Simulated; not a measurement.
**Geometry relaxation, with input and output: FeSb (part 1 of 2)**

System: FeSb (Cmcm, 8 atoms in the cell).
Method: DFT PBE, scalar-relativistic, plane waves, PAW, spin-polarised.

The structure derives from an entry of the Crystallography Open Database. Figures and captions count atoms from 1; the log counts them from 0 in places.

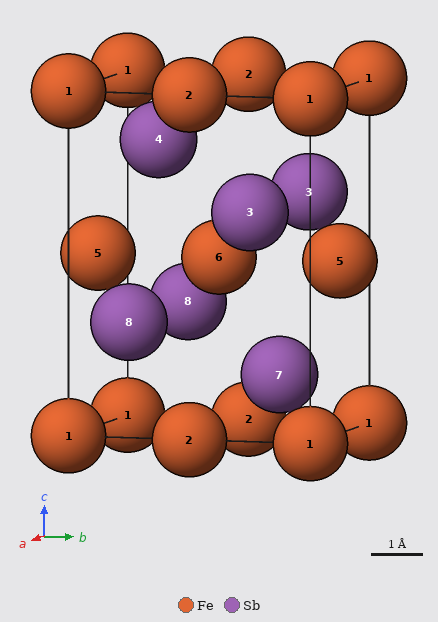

Fig. 1: The structure as given in the input (spheres-only view of the cell of the calculation, seen slightly off an axis; atoms are numbered from 1 in the order of the input).

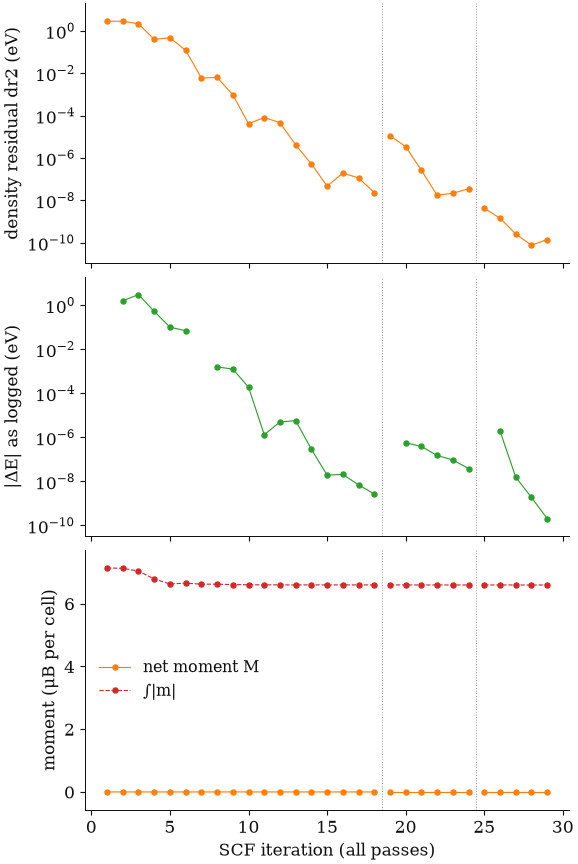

Fig. 2: Convergence of the self-consistent field: density residual dr2, size of the energy change and magnetic moment against the SCF iteration. The dotted lines part the SCF passes of the relaxation: geometry steps, rejected trials and re-solves on a re-selected basis. The passes take 18, 6 and 5 iterations. The net moment stays at 0.0 μB per cell.

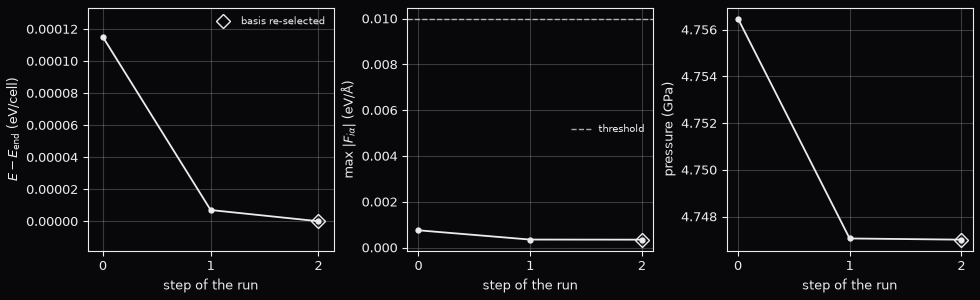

Fig. 3: Progress of the relaxation, step by step (the first geometry is step 0 here and step 1 in the log). Over 1 geometry step the energy falls by 0.1 meV per cell of the calculation. Largest force component: 0.00075 eV/Å at the start, 0.00034 eV/Å at the end. Pressure: 4.76 GPa at the start and 4.75 GPa at the end. No atom moves by more than 0.005 Å relative to the cell. The space group stays Cmcm (No. 63). A last SCF at the same geometry on a re-selected plane-wave basis shifts the energy by next to nothing (0.0 meV per cell of the calculation).

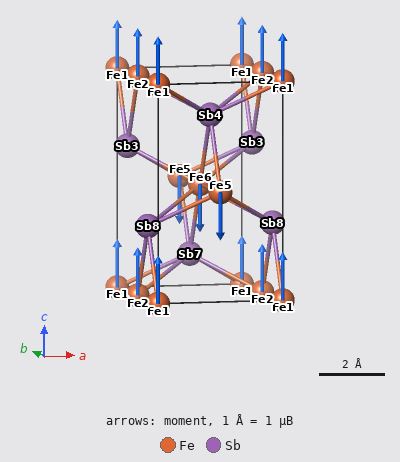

Fig. 4: Magnetic moments of the sites as blue arrows (ball-and-stick view of the cell of the calculation, seen slightly off an axis; atoms are numbered from 1 in the order of the input); small moments hardly show. The run is collinear, so the axis drawn is arbitrary. Site moments: Fe5, Fe6 (−1.50 μB); Fe1, Fe2 (1.50 μB). They are counted near the atoms and needn't add up to the moment of the cell.

The input that produced these results follows, with the program's output.

## Input
```yaml
crystal:
  lattice:
    - [-3.9960274368, 0.0, 0.0]
    - [0.0, 0.0, -4.9804213014]
    - [0.0, -6.8298368645, 0.0]
  atoms:
    - { symbol: Fe, position: [0.0, 0.0, 0.0], spin: 1.74 }
    - { symbol: Fe, position: [0.0, -0.5, 0.0], spin: 1.74 }
    - { symbol: Sb, position: [0.0, -0.25, -0.3353230843] }
    - { symbol: Sb, position: [-0.5, -0.75, -0.1646770291] }
    - { symbol: Fe, position: [0.5, 0.0, 0.5], spin: -1.74 }
    - { symbol: Fe, position: [0.5, -0.5, 0.5], spin: -1.74 }
    - { symbol: Sb, position: [0.5, -0.25, 0.1646770291] }
    - { symbol: Sb, position: [0.0, -0.75, 0.3353230843] }
basis:
  ecutwfc: 420
  ecutrho_ratio: 4
kpoints:
  mp_grid: { grid: [10, 8, 6] }
hamiltonian:
  xc: pbe
scf:
  occupations: { method: gaussian, width: 0.05 }
output:
  forces: true
  stress: true
  eigenvalues: true
  populations: true
magnetization:
  spin_polarized: true
relax:
  f_tol: 0.01
  max_steps: 40
  cell: { stress_tol: 0.1, fix: [volume] }
```

Launched with:
```bash
dft run input.yaml --threads 2 --pin off --max-ram 5120MiB --backend cpu --events-out ev --progress --plain --runs-dir out
```

## The program's output
```
Engine: dft, aarch64-unknown-linux-gnu
Pseudopotentials: kind: paw
Pseudopotential: Fe, paw, valence charge 16, recommended cutoff 420 eV (normal), Fe.paw
Pseudopotential: Sb, paw, valence charge 15, recommended cutoff 420 eV (normal), Sb.paw
Functional definition: PBE
  parameter kappa = 0.804
  parameter beta = 0.06672455060314922
  exchange = pbe_x(kappa = kappa, mu = beta*pi^2/3)
  correlation = pbe_c(beta = beta)
Crystal: 8 atoms, lattice volume = 135.927 Å³
Basis set: ecut = 420 eV, 2687 PW (Γ), exchange–correlation on 54×72×96 points (8 copies of the dense FFT grid, shifted against one another)
Bands: 79, of which v1, the nominal top of the filled ones, is band 62 counted from 1 (61 counted from 0)
Symmetry: 8 space group operations
Space group: Pmma (ITA 51), of the structure as read, at distance tolerance 5.1e-5 Å
Magnetic group: BNS 51.301 (UNI 399), of the structure as read, at distance tolerance 5.1e-5 Å
k-points: 120 of 480
Non-local potential: Fe, projectors of the file, l = 0: 3, l = 1: 2, l = 2: 3, l = 3: 1
Non-local potential: Sb, projectors of the file, l = 0: 2, l = 1: 2, l = 2: 2, l = 3: 2
PAW form: soft (Blöchl's): semilocal exchange-correlation on the pseudo side does not see the compensation charge
PAW one-centre angular grid: Fe, 590 points (default); XC on 64 Gauss nodes
PAW one-centre angular grid: Sb, 590 points (default); XC on 64 Gauss nodes
Initial density: superposition of atomic densities (chi_scale 0.1, normalization cell)
Starting moments: Σ|m| = 6.96 μB on 4 of 8 sites
Starting magnetic order: antiferromagnet; a translation exchanges its spin sublattices: spin-degenerate at every k-point
Initial wavefunctions: pseudopotential atomic-orbital guess
Functional: x = pbe(κ = 0.804, μ = 0.2195149727645171), c = pbe(β = 0.06672455060314922)
the translation (0.5, 0, 0.5) carries every atom to within crystal.symmetry.tolerance of an atom of its element with the starting moment reversed, but both spin channels are solved: the dense FFT box has an odd point count along it
iter 1 solved again at ethr=2.25e-3 eV; its pass at ethr=3.10e-3 eV (dr2=2.79e0 eV) is discarded
SCF iter   1: F=—  HF=-43854.655438 eV  |F-HF|=—  |Δ(HF+E_count)|=         —  Δρ=2.48e-2 (↑2.48e-2 ↓2.48e-2)  dr2=2.81e0  dr2_m=1.96e-1  M=-0.000 μB ∫|m|=7.135 μB  β_m=0.30  ethr=2.25e-3  ⟨swp⟩=1.4  Hψ=91324  notcnv=0
Mixer restart at iter 1: flushing history
preconditioner: auto → Kerker (q_TF=auto, 2.687 Å⁻¹)  [metal: Δε(μ)=0.002 eV  Ē_g=17.986 eV  σ=0.050 eV  W_gap=0.02  n_scr=42 (ndim 8)  ℏωp=30.5 eV  f_vac=0.000  D(μ)=8.55/eV (n_scr^D=82)]
spin=Collinear: Kerker preconditioning applied to the charge; magnetization (m = ρ↑ − ρ↓) channel mixes plain (no charge-response kernel on spin).
SCF iter   2: F=—  HF=-43856.229283 eV  |F-HF|=—  |Δ(HF+E_count)|=    1.57e0  Δρ=1.93e-2 (↑1.93e-2 ↓1.93e-2)  dr2=2.82e0  dr2_m=1.11e-1  M=-0.000 μB ∫|m|=7.124 μB  β_m=0.65  ethr=2.25e-3  ⟨swp⟩=2.0  Hψ=20461  notcnv=0
SCF iter   3: F=—  HF=-43859.227726 eV  |F-HF|=—  |Δ(HF+E_count)|=    3.00e0  Δρ=1.38e-2 (↑1.38e-2 ↓1.38e-2)  dr2=2.13e0  dr2_m=2.15e-2  M=0.000 μB ∫|m|=7.034 μB  β_m=0.82  ethr=2.25e-3  ⟨swp⟩=2.6  Hψ=26113  notcnv=0  defer=1
SCF iter   4: F=—  HF=-43859.747274 eV  |F-HF|=—  |Δ(HF+E_count)|=   5.20e-1  Δρ=6.93e-3 (↑6.93e-3 ↓6.93e-3)  dr2=3.94e-1  dr2_m=7.56e-3  M=-0.000 μB ∫|m|=6.783 μB  β_m=0.84  ethr=1.72e-3  ⟨swp⟩=2.1  Hψ=29148  notcnv=0  defer=2240
SCF iter   5: F=—  HF=-43859.647539 eV  |F-HF|=—  |Δ(HF+E_count)|=   9.97e-2  Δρ=1.02e-2 (↑1.02e-2 ↓1.02e-2)  dr2=4.65e-1  dr2_m=3.97e-3  M=-0.000 μB ∫|m|=6.625 μB  β_m=0.92  ethr=3.18e-4  ⟨swp⟩=3.0  Hψ=29358  notcnv=0  defer=2248
SCF iter   6: F=—  HF=-43859.716399 eV  |F-HF|=—  |Δ(HF+E_count)|=   6.89e-2  Δρ=5.14e-3 (↑5.11e-3 ↓5.14e-3)  dr2=1.20e-1  dr2_m=9.77e-4  M=0.000 μB ∫|m|=6.652 μB  β_m=0.96  ethr=3.18e-4  ⟨swp⟩=2.0  Hψ=23985  notcnv=0  defer=2244
SCF iter   7: F=—  HF=-43859.717038 eV  |F-HF|=—  |Δ(HF+E_count)|=         —  Δρ=1.59e-3 (↑1.59e-3 ↓1.45e-3)  dr2=5.87e-3  dr2_m=1.52e-3  M=0.000 μB ∫|m|=6.618 μB  β_m=0.96  ethr=9.69e-5  ⟨swp⟩=2.0  Hψ=24801  notcnv=0  defer=2246
Mixer restart at iter 7: flushing history
SCF iter   8: F=—  HF=-43859.718594 eV  |F-HF|=—  |Δ(HF+E_count)|=   1.56e-3  Δρ=1.44e-3 (↑1.44e-3 ↓1.38e-3)  dr2=6.28e-3  dr2_m=1.78e-5  M=-0.000 μB ∫|m|=6.618 μB  β_m=0.96  ethr=4.73e-6  ⟨swp⟩=2.0  Hψ=36618  notcnv=0  defer=2262
SCF iter   9: F=—  HF=-43859.717340 eV  |F-HF|=—  |Δ(HF+E_count)|=   1.25e-3  Δρ=5.40e-4 (↑5.40e-4 ↓4.56e-4)  dr2=9.50e-4  dr2_m=4.52e-5  M=0.001 μB ∫|m|=6.604 μB  β_m=0.86  ethr=4.73e-6  ⟨swp⟩=2.0  Hψ=34718  notcnv=0  defer=2238
SCF iter  10: F=—  HF=-43859.717152 eV  |F-HF|=—  |Δ(HF+E_count)|=   1.88e-4  Δρ=2.32e-4 (↑1.24e-4 ↓2.32e-4)  dr2=4.13e-5  dr2_m=3.18e-5  M=0.000 μB ∫|m|=6.600 μB  β_m=0.86  ethr=7.66e-7  ⟨swp⟩=2.0  Hψ=22847  notcnv=0  defer=2239
SCF iter  11: F=—  HF=-43859.717151 eV  |F-HF|=—  |Δ(HF+E_count)|=   1.31e-6  Δρ=1.61e-4 (↑1.61e-4 ↓1.17e-4)  dr2=8.02e-5  dr2_m=5.50e-6  M=0.000 μB ∫|m|=6.597 μB  β_m=0.83  ethr=3.33e-8  ⟨swp⟩=2.0  Hψ=33792  notcnv=0  defer=2240
SCF iter  12: F=—  HF=-43859.717146 eV  |F-HF|=—  |Δ(HF+E_count)|=   4.93e-6  Δρ=1.16e-4 (↑7.81e-5 ↓1.16e-4)  dr2=4.61e-5  dr2_m=8.53e-7  M=-0.000 μB ∫|m|=6.596 μB  β_m=0.71  ethr=3.33e-8  ⟨swp⟩=2.0  Hψ=32372  notcnv=0  defer=2241
SCF iter  13: F=—  HF=-43859.717140 eV  |F-HF|=—  |Δ(HF+E_count)|=   5.70e-6  Δρ=3.55e-5 (↑1.83e-5 ↓3.55e-5)  dr2=4.06e-6  dr2_m=1.15e-7  M=-0.000 μB ∫|m|=6.595 μB  β_m=0.85  ethr=3.33e-8  ⟨swp⟩=2.0  Hψ=22357  notcnv=0  defer=2239
SCF iter  14: F=—  HF=-43859.717141 eV  |F-HF|=—  |Δ(HF+E_count)|=   2.86e-7  Δρ=9.26e-6 (↑6.65e-6 ↓9.26e-6)  dr2=5.18e-7  dr2_m=9.11e-9  M=-0.000 μB ∫|m|=6.595 μB  β_m=0.93  ethr=3.27e-9  ⟨swp⟩=2.0  Hψ=21882  notcnv=0  defer=2240
SCF iter  15: F=—  HF=-43859.717141 eV  |F-HF|=—  |Δ(HF+E_count)|=   1.91e-8  Δρ=5.46e-6 (↑1.57e-6 ↓5.46e-6)  dr2=4.65e-8  dr2_m=1.26e-8  M=-0.000 μB ∫|m|=6.595 μB  β_m=0.96  ethr=4.18e-10  ⟨swp⟩=2.0  Hψ=25037  notcnv=0  defer=2240
SCF iter  16: F=—  HF=-43859.717141 eV  |F-HF|=—  |Δ(HF+E_count)|=   2.07e-8  Δρ=6.81e-6 (↑3.32e-6 ↓6.81e-6)  dr2=1.92e-7  dr2_m=4.40e-9  M=0.000 μB ∫|m|=6.595 μB  β_m=0.98  ethr=3.75e-11  ⟨swp⟩=1.5  Hψ=20043  notcnv=0  defer=2240
SCF iter  17: F=—  HF=-43859.717141 eV  |F-HF|=—  |Δ(HF+E_count)|=   6.95e-9  Δρ=4.07e-6 (↑3.96e-6 ↓4.07e-6)  dr2=1.13e-7  dr2_m=3.12e-9  M=-0.000 μB ∫|m|=6.595 μB  β_m=0.99  ethr=3.75e-11  ⟨swp⟩=2.0  Hψ=22225  notcnv=0  defer=2240
SCF iter  18: F=-43859.717141 eV  HF=-43859.717141 eV  |F-HF|=2.26e-8  |Δ(HF+E_count)|=   2.66e-9  Δρ=1.97e-6 (↑1.97e-6 ↓1.67e-6)  dr2=2.31e-8  dr2_m=6.86e-10  M=-0.000 μB ∫|m|=6.595 μB  ethr=3.75e-11  ⟨swp⟩=8.5  Hψ=62366  notcnv=0
SCF 1 converged in 18 iterations: F = -43859.717141 eV  dr2 = 2.31e-8
  greatest PAW one-centre occupation: 1.002 electrons in one spin orbital (limit 2), on the Fe atom at site 4 (counted from 0), in its partial waves of l = 1
relax step   1: F+E_penalty+E_count = -43859.71714052 eV  Δ(F+E_penalty+E_count) = +0.000e0 eV  max|allowed force component| = 7.529e-4 eV/Å  Δτ_max = 0.0000 Å  P = +4.756 GPa  Ω = 135.927 Å³  fix = [volume]  reactions: volume +4.756 GPa  (18 SCF iters, dr2 threshold 1.00e-7 eV, accepted)
Basis set: ecut = 420 eV, 2683 PW (Γ), exchange–correlation on 54×72×96 points (8 copies of the dense FFT grid, shifted against one another)
Initial density: handed on by an earlier stage of this run
Starting moments: Σ|m| = 6.96 μB on 4 of 8 sites; this step starts from the density that it was given
Initial wavefunctions: those handed on with the density
the translation (0.5, 0, 0.5) carries every atom to within crystal.symmetry.tolerance of an atom of its element with the starting moment reversed, but both spin channels are solved: the dense FFT box has an odd point count along it
iter 1 solved again at ethr=6.80e-9 eV; its pass at ethr=3.10e-3 eV (dr2=8.43e-6 eV) is discarded
SCF iter   1: F=—  HF=-43859.717249 eV  |F-HF|=—  |Δ(HF+E_count)|=         —  Δρ=6.40e-5 (↑6.38e-5 ↓6.40e-5)  dr2=1.11e-5  dr2_m=2.30e-6  M=-0.000 μB ∫|m|=6.594 μB  β_m=0.65  ethr=6.80e-9  ⟨swp⟩=3.0  Hψ=77693  notcnv=0
preconditioner: auto → Kerker (q_TF=auto, 2.415 Å⁻¹)  [metal: Δε(μ)=0.005 eV  Ē_g=18.457 eV  σ=0.050 eV  W_gap=0.06  n_scr=32 (ndim 8)  ℏωp=30.5 eV  f_vac=0.002  D(μ)=7.55/eV (n_scr^D=74)]
spin=Collinear: Kerker preconditioning applied to the charge; magnetization (m = ρ↑ − ρ↓) channel mixes plain (no charge-response kernel on spin).
SCF iter   2: F=—  HF=-43859.717249 eV  |F-HF|=—  |Δ(HF+E_count)|=   5.65e-7  Δρ=3.46e-5 (↑3.46e-5 ↓3.45e-5)  dr2=3.38e-6  dr2_m=7.66e-7  M=-0.000 μB ∫|m|=6.594 μB  β_m=0.65  ethr=6.80e-9  ⟨swp⟩=2.0  Hψ=21824  notcnv=0
SCF iter   3: F=—  HF=-43859.717249 eV  |F-HF|=—  |Δ(HF+E_count)|=   3.83e-7  Δρ=9.96e-6 (↑9.81e-6 ↓9.96e-6)  dr2=2.60e-7  dr2_m=1.70e-8  M=-0.000 μB ∫|m|=6.593 μB  β_m=0.63  ethr=2.72e-9  ⟨swp⟩=2.0  Hψ=25218  notcnv=0
SCF iter   4: F=—  HF=-43859.717249 eV  |F-HF|=—  |Δ(HF+E_count)|=   1.49e-7  Δρ=7.04e-6 (↑7.04e-6 ↓6.94e-6)  dr2=1.72e-8  dr2_m=5.00e-8  M=-0.000 μB ∫|m|=6.593 μB  β_m=0.78  ethr=2.09e-10  ⟨swp⟩=2.0  Hψ=33392  notcnv=0
SCF iter   5: F=—  HF=-43859.717249 eV  |F-HF|=—  |Δ(HF+E_count)|=   9.37e-8  Δρ=3.22e-6 (↑3.20e-6 ↓3.22e-6)  dr2=2.15e-8  dr2_m=9.26e-9  M=-0.000 μB ∫|m|=6.593 μB  β_m=0.89  ethr=1.38e-11  ⟨swp⟩=2.0  Hψ=28298  notcnv=0
SCF iter   6: F=-43859.717249 eV  HF=-43859.717249 eV  |F-HF|=3.21e-8  |Δ(HF+E_count)|=   3.80e-8  Δρ=2.68e-6 (↑2.68e-6 ↓2.53e-6)  dr2=3.45e-8  dr2_m=2.99e-9  M=-0.000 μB ∫|m|=6.593 μB  ethr=1.38e-11  ⟨swp⟩=2.2  Hψ=68157  notcnv=0
SCF 2 converged in 6 iterations: F = -43859.717249 eV  dr2 = 3.45e-8
relax step   2: F+E_penalty+E_count = -43859.71724914 eV  Δ(F+E_penalty+E_count) = -1.086e-4 eV  max|allowed force component| = 3.478e-4 eV/Å  Δτ_max = 0.0005 Å  P = +4.747 GPa  Ω = 135.927 Å³  energy of the carried Pulay correction = -3.582e-6 eV  fix = [volume]  reactions: volume +4.747 GPa  (6 SCF iters, dr2 threshold 6.03e-8 eV, accepted)
Initial wavefunctions: pseudopotential atomic-orbital guess (no wavefunctions were taken with the density)
the translation (0.5, 0, 0.5) carries every atom to within crystal.symmetry.tolerance of an atom of its element with the starting moment reversed, but both spin channels are solved: the dense FFT box has an odd point count along it
iter 1 solved again at ethr=4.97e-8 eV; its pass at ethr=3.10e-3 eV (dr2=6.16e-5 eV) is discarded
```

Timing: the PBE fixed-volume relaxation behind this (8 atoms in its input) took 5.1 min of wall time on 2 threads of Arm Neoverse V2, with a peak memory of 1.8 GiB. The host was shared, and the program was a development build.
